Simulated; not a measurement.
Run report: C$_{2}$H$_{8}$S$_{2}$Si (charge +1), single-point calculation

C$_{2}$H$_{8}$S$_{2}$Si, charge +1, multiplicity 2, computed with UKS rPW86-PBE-d4/6-31G.

Some settings of this run were made unusual or wrong on purpose. The geometry comes from this level: PBE0-D4/def2-TZVP. Figures and captions count atoms from 1; the log counts them from 0 in places.

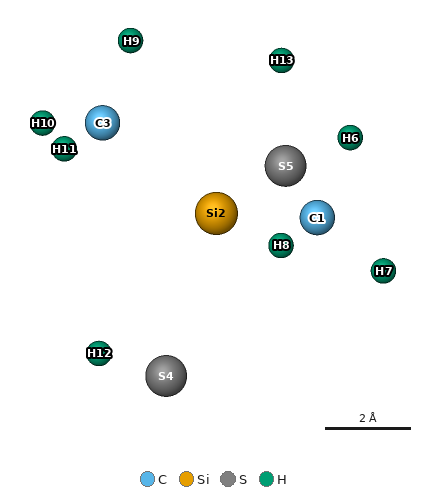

Figure 1. The input geometry (ball-and-stick view, seen at a tilt; atoms are numbered from 1 in the order of the input). Sticks are drawn by distance; a stretched bond gets none, so the picture shows separate pieces.

**The input**
```yaml
crystal:
  periodic: [false, false, false]
  atoms:
    - {symbol: C, position_ang: [-2.996986, 1.542648, -0.029902]}
    - {symbol: Si, position_ang: [0.150620, 0.123595, -0.708525]}
    - {symbol: C, position_ang: [1.241038, -1.935758, 1.933261]}
    - {symbol: S, position_ang: [-0.319927, -1.927042, -4.162772]}
    - {symbol: S, position_ang: [2.968948, 2.941622, -1.483779]}
    - {symbol: H, position_ang: [-2.899119, 2.708837, 1.672065]}
    - {symbol: H, position_ang: [-3.609846, 2.742111, -1.591964]}
    - {symbol: H, position_ang: [-4.416678, 0.072395, 0.272522]}
    - {symbol: H, position_ang: [1.459683, -0.840506, 3.672606]}
    - {symbol: H, position_ang: [3.057364, -2.807325, 1.490570]}
    - {symbol: H, position_ang: [-0.138259, -3.433420, 2.279826]}
    - {symbol: H, position_ang: [2.100910, -2.683537, -4.281046]}
    - {symbol: H, position_ang: [3.440615, 3.430427, 0.965293]}
basis:
  gaussian: {orbitals: 6-31G}
total_charge: 1
magnetization: {spin_polarized: true, initial_magnetization: 1}
hamiltonian: {xc: {name: rPW86-PBE}, dispersion: d4}
output: {forces: true}
```

Run on 4 threads of AMD EPYC, 15 GiB of memory available, shared host.

Command:
```bash
dft run in.yaml --threads 4 --pin off --events-out ev --progress --plain --max-ram 10444MiB
```

**The program's output**
```
Functional definition: rPW86-PBE
  name "rPW86-PBE"
  cite "Murray, Lee & Langreth, J. Chem. Theory Comput. 5, 2754 (2009) doi:10.1021/ct900365q"
  cite "Perdew, Burke & Ernzerhof, Phys. Rev. Lett. 77, 3865 (1996) doi:10.1103/PhysRevLett.77.3865"
  parent pbe
  exchange = rpw86_x
  correlation = pbe_c
930 factors; integrals over basis functions are off by at most 1.7e-4 eV
mean field evaluation 1: about -31701.5717 eV, gradient 5.4e1 eV
mean field evaluation 2: about -31248.2209 eV, gradient 9.0e1 eV
mean field evaluation 4: about -31596.1760 eV, gradient 6.4e1 eV
mean field evaluation 8: about -31738.2045 eV, gradient 2.3e0 eV
mean field evaluation 16: about -31739.9258 eV, gradient 1.4e-1 eV
mean field evaluation 32: about -31739.9280 eV, gradient 9.0e-6 eV
mean field evaluation 64: about -31739.9000 eV, gradient 8.6e-2 eV
mean field evaluation 96: about -31734.1910 eV, gradient 1.1e1 eV
mean field evaluation 128: about -31737.3061 eV, gradient 1.1e1 eV
mean field evaluation 160: about -31739.9002 eV, gradient 3.0e-1 eV
mean field evaluation 192: about -31737.5389 eV, gradient 2.9e0 eV
mean field evaluation 224: about -31739.6244 eV, gradient 1.4e0 eV
mean field -31739.92795904 eV, -1166.4208383989 hartree, gradient 9.0e-6 eV, S^2 3.592817; 12 other end points of the search recorded, 0 dependent functions left out
the calculation of the forces begins
reference -31739.92815027 eV, -1166.4208454263 hartree; 33, 32 occupied and 40, 41 virtual orbitals, 930 factors
Total energy: -31740.14255946 eV, -1166.4287248188 hartree
Atom 0 at    -2.996986     1.542648    -0.029902 Å, force    -1.971703     1.035282     0.276120 eV/Å
Atom 1 at     0.150620     0.123595    -0.708525 Å, force    -0.134173     0.018956     0.219297 eV/Å
Atom 2 at     1.241038    -1.935758     1.933261 Å, force     0.833652    -1.382279     1.562482 eV/Å
Atom 3 at    -0.319927    -1.927042    -4.162772 Å, force     1.147355    -0.114737     0.335425 eV/Å
Atom 4 at     2.968948     2.941622    -1.483779 Å, force    -0.151952    -0.145822     1.200109 eV/Å
Atom 5 at    -2.899119     2.708837     1.672065 Å, force    -0.075053    -1.485460    -2.186078 eV/Å
Atom 6 at    -3.609846     2.742111    -1.591964 Å, force     0.837909    -1.656432     2.159627 eV/Å
Atom 7 at    -4.416678     0.072395     0.272522 Å, force     1.831033     1.840273    -0.416181 eV/Å
Atom 8 at     1.459683    -0.840506     3.672606 Å, force    -0.270001    -1.344947    -2.232670 eV/Å
Atom 9 at     3.057364    -2.807325     1.490570 Å, force    -2.506276     1.194479     0.620072 eV/Å
Atom 10 at    -0.138259    -3.433420     2.279826 Å, force     1.757058     1.916295    -0.487637 eV/Å
Atom 11 at     2.100910    -2.683537    -4.281046 Å, force    -1.092227     0.332611     0.044445 eV/Å
Atom 12 at     3.440615     3.430427     0.965293 Å, force    -0.205623    -0.208220    -1.095012 eV/Å
Dipole moment:     0.170780    -0.055921     0.399848 e Å
```

**Outcome**

| quantity | value |
| --- | --- |
| outcome | converged |
| total energy | −31740.1426 eV |
| mean-field energy | −31739.9282 eV |
| dispersion energy | −0.2144 eV |
| ⟨S²⟩ | 3.593 |
| SCF solution under orbital rotations | stable |
| largest force (length of the vector) | 2.848 eV/Å |
| wall time | 11 s (CPU time 39 s) |
| peak memory | 0.61 GiB |

The input was spoiled on purpose: the coordinates are scaled as if typed in the wrong unit. The run converged all the same; its numbers are those of the faulty input and shouldn't be used. ⟨S²⟩ is 3.59 against 0.75 for a pure state: the solution is spin-contaminated.
